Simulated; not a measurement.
**Single-point calculation, with input and output: MgO**

- system: MgO (8 atoms in the cell)
- method: DFT PBE, scalar-relativistic, plane waves, PAW, no spin polarisation

The structure derives from an entry of the Crystallography Open Database. It belongs to a series of runs on one base structure; here: all atoms moved at random (sigma 0.03 A a component), cell strained at random (sigma 0.03). Figures and captions count atoms from 1; the log counts them from 0 in places.

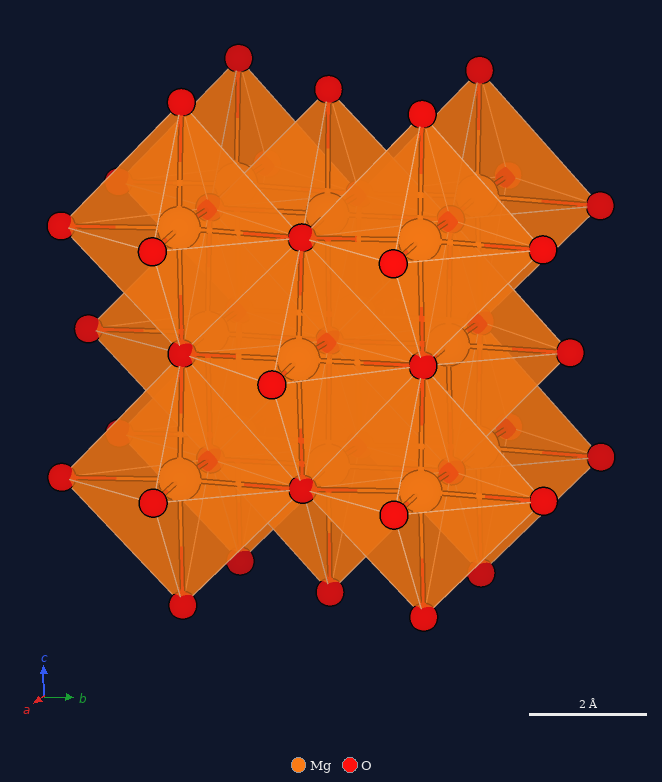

The input geometry (polyhedral view of the cell of the calculation, seen slightly off an axis; polyhedra are completed across the faces of the cell). An atom can appear more than once, as a periodic image.

Input:
```yaml
crystal:
  lattice:
    - [4.1165249075, -0.0855958966, -0.025991568]
    - [0.0855958966, -4.3001784277, -0.0117777888]
    - [0.025991568, -0.0117777888, -4.4010568675]
  atoms:
    - { symbol: Mg, position: [0.0077382898, 0.4931949085, 0.5077106137] }
    - { symbol: Mg, position: [0.4960298296, -0.0067857535, 0.5005981942] }
    - { symbol: Mg, position: [0.4995039018, 0.4944605838, -0.0026198466] }
    - { symbol: Mg, position: [0.0003307159, -0.0028930926, 0.005546091] }
    - { symbol: O, position: [0.5086927032, 0.0080890855, 0.0010165765] }
    - { symbol: O, position: [0.0018405723, 0.5081233693, -0.0089608484] }
    - { symbol: O, position: [-0.0037556238, 0.0076250801, 0.5052026883] }
    - { symbol: O, position: [0.4896196112, 0.4981858189, 0.4915065313] }
basis:
  ecutwfc: 420
kpoints:
  mp_grid: { grid: [6, 6, 6] }
hamiltonian:
  xc: pbe
scf:
  occupations: { method: gaussian, width: 0.05 }
output:
  forces: true
  stress: true
  eigenvalues: true
  write_density: true
  write_potential: true
  elf: true
  volumetric_format: npy
```

Hardware: 2 threads of Intel Xeon @ 2.50GHz (Skylake/Cascade Lake), 189 GiB of memory available, shared host.

Launched with:
```bash
dft run input.yaml --threads 2 --pin off --max-ram 5120MiB --backend cpu --events-out ev --progress --plain --runs-dir out
```

Output:
```
Engine: dft, x86_64-unknown-linux-gnu
Pseudopotentials: kind: paw
Pseudopotential: Mg, paw, valence charge 10, recommended cutoff 420 eV (normal), Mg.paw
Pseudopotential: O, paw, valence charge 6, recommended cutoff 420 eV (normal), O.paw
Functional definition: PBE
  parameter kappa = 0.804
  parameter beta = 0.06672455060314922
  exchange = pbe_x(kappa = kappa, mu = beta*pi^2/3)
  correlation = pbe_c(beta = beta)
Crystal: 8 atoms, lattice volume = 77.871 Å³
Basis set: ecut = 420 eV, 1523 PW (Γ), exchange–correlation on 60×60×60 points (8 copies of the dense FFT grid, shifted against one another)
Bands: 40, of which v1, the nominal top of the filled ones, is band 32 counted from 1 (31 counted from 0)
Symmetry: 1 space group operations
Space group: P1 (ITA 1), of the structure as read, at distance tolerance 4.3e-5 Å
k-points: 112 of 216 (time reversal used)
Non-local potential: Mg, projectors of the file, l = 0: 3, l = 1: 2, l = 2: 1
Non-local potential: O, projectors of the file, l = 0: 2, l = 1: 2, l = 2: 1
PAW form: soft (Blöchl's): semilocal exchange-correlation on the pseudo side does not see the compensation charge
PAW one-centre angular grid: Mg, 110 points (default); XC on 64 Gauss nodes
PAW one-centre angular grid: O, 110 points (default); XC on 64 Gauss nodes
Initial density: superposition of atomic densities (neutral atoms: chi_scale 0, normalization atom), corrected by the library's trained network
Initial wavefunctions: pseudopotential atomic-orbital guess
Functional: x = pbe(κ = 0.804, μ = 0.2195149727645171), c = pbe(β = 0.06672455060314922)
SCF iter   1: F=—  HF=-9976.311206 eV  |F-HF|=—  |Δ(HF+E_count)|=         —  Δρ=7.01e-4  dr2=8.09e-5  ethr=1.77e-3  ⟨swp⟩=6.1  Hψ=18446  notcnv=0  defer=25
preconditioner: auto → Resta (q_TF=auto, 2.641 Å⁻¹)  ε∞=3.4  [insulator: Δε(μ)=4.164 eV  Ē_g=15.452 eV  σ=0.050 eV  W_gap=1.00  n_scr=26 (ndim 8)  ℏωp=23.8 eV  f_vac=0.000  D(μ)=0.00/eV (n_scr^D=0)  ε∞_Penn≈3.4]
SCF iter   2: F=—  HF=-9976.309803 eV  |F-HF|=—  |Δ(HF+E_count)|=   1.40e-3  Δρ=3.74e-4  dr2=2.89e-5  ethr=1.26e-7  ⟨swp⟩=2.7  Hψ=9504  notcnv=0  defer=73
SCF iter   3: F=—  HF=-9976.309969 eV  |F-HF|=—  |Δ(HF+E_count)|=   1.66e-4  Δρ=1.19e-4  dr2=5.61e-6  ethr=4.52e-8  ⟨swp⟩=2.0  Hψ=5948  notcnv=0  defer=73
SCF iter   4: F=—  HF=-9976.309975 eV  |F-HF|=—  |Δ(HF+E_count)|=   6.47e-6  Δρ=2.48e-5  dr2=2.19e-7  ethr=8.76e-9  ⟨swp⟩=2.0  Hψ=5708  notcnv=0  defer=73
iter 5 did not close the SCF: its close was put off for the readings that it lacked (scf_convergence_deferred on its scf_iter line)
SCF iter   5: F=-9976.309975 eV  HF=-9976.309975 eV  |F-HF|=8.48e-8  |Δ(HF+E_count)|=   1.33e-8  Δρ=1.37e-5  dr2=6.13e-8  ethr=3.43e-10  ⟨swp⟩=2.0  Hψ=7361  notcnv=0  defer=73
SCF iter   6: F=-9976.309975 eV  HF=-9976.309975 eV  |F-HF|=1.14e-8  |Δ(HF+E_count)|=   1.05e-7  Δρ=5.11e-6  dr2=1.49e-8  ethr=9.58e-11  ⟨swp⟩=9.2  Hψ=28413  notcnv=0
SCF 1 converged in 6 iterations: F = -9976.309975 eV  dr2 = 1.49e-8
  greatest PAW one-centre occupation: 1.000 electrons in one spin orbital (limit 2), on the Mg atom at site 0 (counted from 0), in its partial waves of l = 0
SCF converged after 6 iterations
Free energy (F): -9976.309975 eV
Harris-Foulkes:  -9976.309975 eV  (|F-HF|=1.14e-8)
Internal energy: -9976.309975 eV  (E = F + TS)
E sigma→0 (E₀):  -9976.309975 eV
Fermi energy:    9.851236 eV
--- Per-component energies (eV) ---
  E_band       = -1203.749676
  E_kinetic    = 1019.420203
  E_local      = -6529.370032  (includes V_loc(G=0)·N_el)
  E_nonlocal   = 571.081298
  E_hartree    = 2262.127087
  E_xc         = -419.855559
  E_vxc        = -537.937839  (∫ρ·V_xc dr)
  E_paw        = -1800.534097  (= ΣΔE_a)
  E_vpaw       = -251.210239  (= ΣTr[D̂ρ^β])
  E_aug_tail   = 0.009871  (compensation charges beyond the density's cutoff)
  E_ewald      = -5079.188746
  E_smearing   = -0.000000  (= −TS)
  E_closure    = 0.000000  (closes the sum)
  Σ components = -9976.309975   (vs F -9976.309975, Δ=0.00e0)
--- Forces (eV/Å), atoms counted from 1 ---
  atom   1  Mg    -0.67978192    -0.22295859     0.20273085
  atom   2  Mg     0.19477770    -0.16974189     0.02270292
  atom   3  Mg     0.14152374    -0.18350630    -0.10180965
  atom   4  Mg     0.13029569    -0.14002392     0.09937145
  atom   5  O     -0.51619853     0.32326136     0.02405438
  atom   6  O     -0.07933129     0.21643146    -0.24900565
  atom   7  O      0.12798275     0.32203815     0.18909391
  atom   8  O      0.68074660    -0.14546708    -0.18715392
  max |Σ_I F_I| component: 3.32e-5 eV/Å
--- Stress (GPa, compression-positive) ---
        6.758336       6.057050       1.810981
        6.057050      -1.661964      -0.790043
        1.810982      -0.790043      -5.393748
  P = ⅓ Tr σ = -0.0991 GPa (-0.991 kbar)
--- Band table (eV; the first three rows and the last of 112) ---
  k-point 0: bands = ["-64.8060", "-64.7955", "-64.7902", "-64.7684", "-31.6043", "-31.5972", "-31.5835", "-31.5681", "-31.5610", "-31.5514", "-31.5433", "-31.5344", "-31.5324", "-31.5235", "-31.5190", "-31.4938", "-9.4230", "-8.0812", "-8.0106", "-7.9084", "3.6543", "3.7238", "3.8850", "6.1239", "6.1689", "6.2031", "6.2785", "6.6015", "6.7432", "7.4127", "7.6939", "7.7682", "11.9342", "16.3694", "16.6400", "16.8010", "17.1633", "17.2173", "17.6689", "19.9067"]
  k-point 1: bands = ["-64.8058", "-64.7957", "-64.7902", "-64.7685", "-31.6009", "-31.5954", "-31.5829", "-31.5682", "-31.5624", "-31.5509", "-31.5430", "-31.5359", "-31.5351", "-31.5244", "-31.5185", "-31.4952", "-9.3371", "-8.1756", "-7.9938", "-7.9044", "3.8143", "3.8474", "4.0025", "5.8979", "5.9511", "6.2209", "6.2742", "6.4880", "6.8051", "7.1506", "7.3389", "7.6891", "12.5403", "16.6383", "16.8204", "17.1476", "17.5273", "17.6075", "17.7017", "19.9703"]
  k-point 2: bands = ["-64.8052", "-64.7961", "-64.7902", "-64.7686", "-31.5919", "-31.5909", "-31.5829", "-31.5692", "-31.5663", "-31.5493", "-31.5425", "-31.5414", "-31.5391", "-31.5266", "-31.5166", "-31.4983", "-9.0997", "-8.4291", "-7.9548", "-7.9024", "4.1895", "4.2907", "4.3580", "5.3536", "5.4388", "6.1083", "6.1266", "6.2574", "6.4735", "6.9754", "7.0796", "7.4836", "13.8233", "16.3432", "17.6592", "17.9337", "18.0615", "18.4905", "18.6075", "19.5692"]
  k-point 111: bands = ["-64.8047", "-64.7942", "-64.7923", "-64.7689", "-31.6116", "-31.6085", "-31.5962", "-31.5886", "-31.5550", "-31.5525", "-31.5384", "-31.5360", "-31.5198", "-31.5184", "-31.5105", "-31.4957", "-8.2733", "-8.2348", "-8.1654", "-8.1454", "3.1034", "3.1655", "3.2698", "3.2943", "6.8660", "6.8952", "6.9149", "6.9578", "7.0186", "7.0369", "7.2257", "7.2596", "15.1442", "15.1647", "15.2948", "15.4268", "19.4323", "19.5951", "19.8733", "19.9249"]
```

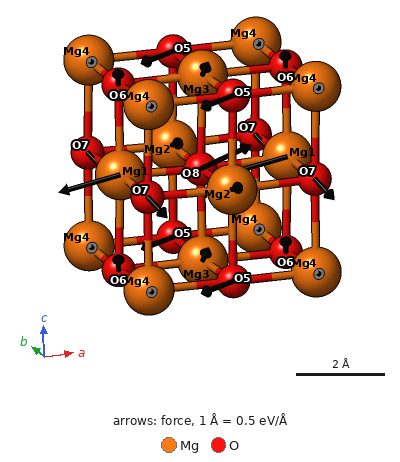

Forces on the atoms as black arrows (ball-and-stick view of the cell of the calculation, seen slightly off an axis; atoms are numbered from 1 in the order of the input). The largest act on Mg1 (0.74 eV/Å); O8 (0.72 eV/Å); O5 (0.61 eV/Å); O7 (0.39 eV/Å), among others. The geometry is not a stationary point of this energy.

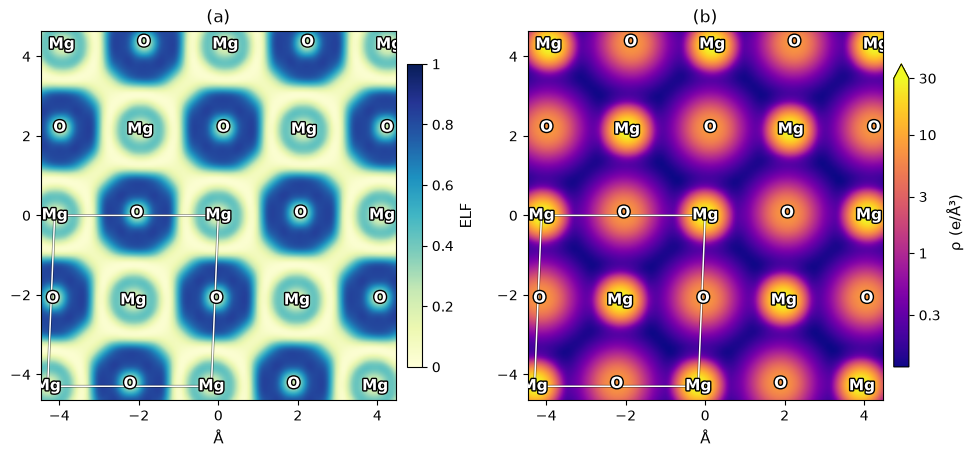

(a) electron localisation function; (b) valence pseudo-density on the (001) plane of the conventional cell. The section cuts through Mg and O sites. Mg–O (2.05 Å): ρ is about 0.39 e/Å³ halfway; the ELF is about 0.35 at the midpoint. Mg–O (2.09 Å): ρ is about 0.35 e/Å³ halfway; the ELF is about 0.35 at the midpoint. Mg–O (2.10 Å): ρ is about 0.34 e/Å³ halfway; the ELF is about 0.35 at the midpoint. Mg–O (2.20 Å): ρ at the midpoint is about 0.28 e/Å³; the ELF is about 0.35 at the midpoint. Mg–O (2.21 Å): the density is about 0.27 e/Å³ at the midpoint; the ELF is about 0.35 at the midpoint. Away from the nuclei the density in this plane falls to 0.11 e/Å³ at its lowest. The fields are those of the smooth PAW valence density.

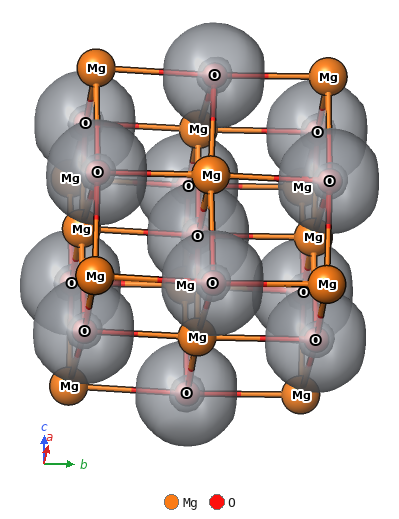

Isosurface of the ELF at 0.65 (grey), seen at an oblique angle. Only the valence region is drawn (cores and ρ < 0.01 e/Å³ removed). Sticks mark near contacts. The outline is the cell set on symmetry axes. Profiles from the grid: Mg–O (1.99 Å): the ELF is about 0.35 at the midpoint. Mg–O (2.05 Å): the ELF is about 0.35 at the midpoint.

Key numbers:

```csv
quantity,value
outcome,converged
space group (tolerance 0.01 Å),P1 (1)
electrons treated,64
free energy,−9976.3100 eV
Fermi energy,9.851 eV
gap on the k-point mesh,4.17 eV
pressure,−0.10 GPa
largest force (length of the vector),0.744 eV/Å
wall time,34 s (CPU time 65 s)
peak memory,0.51 GiB
```
